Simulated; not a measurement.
# Atoms in Sb₂O₅

Sb₂O₅ (space group Cmcm, No. 63), with a = 3.963 Å, b = 10.126 Å and c = 9.683 Å. Cell and atoms were relaxed with PBEsol.

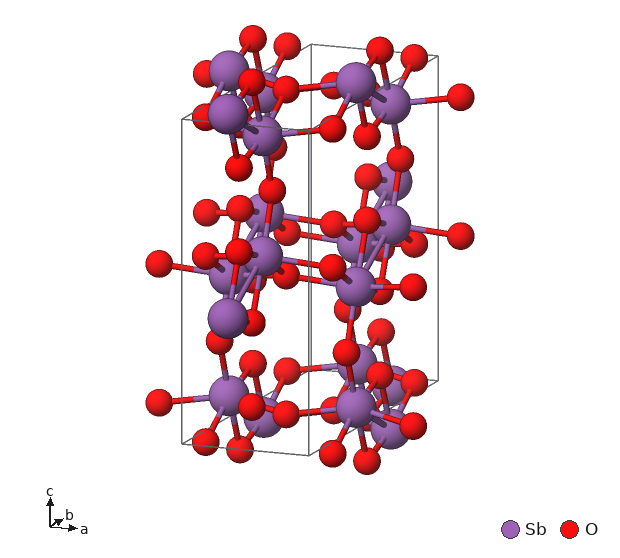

The frame is the conventional cell. Atoms beyond the cell are drawn where they complete the neighbours of those inside.

Each Sb has six O and one Sb neighbours, six at 1.95–2.08 Å and one at 3.00 Å. Taken together, the bonds run through the whole crystal in three dimensions.

With 4 formula units in a cell of 388.6 Å³ the density is 5.53 g/cm³. The structure is taken as given: this run doesn't tell whether it is the form that the compound takes at room conditions.

Run time: 42 s on 4 threads of Intel Xeon Platinum 8375C at 2.90GHz (Ice Lake), shared host (cell relaxation, PBEsol, Sb2O5, 14 atoms, k-mesh 7×7×3, cutoff 420 eV).
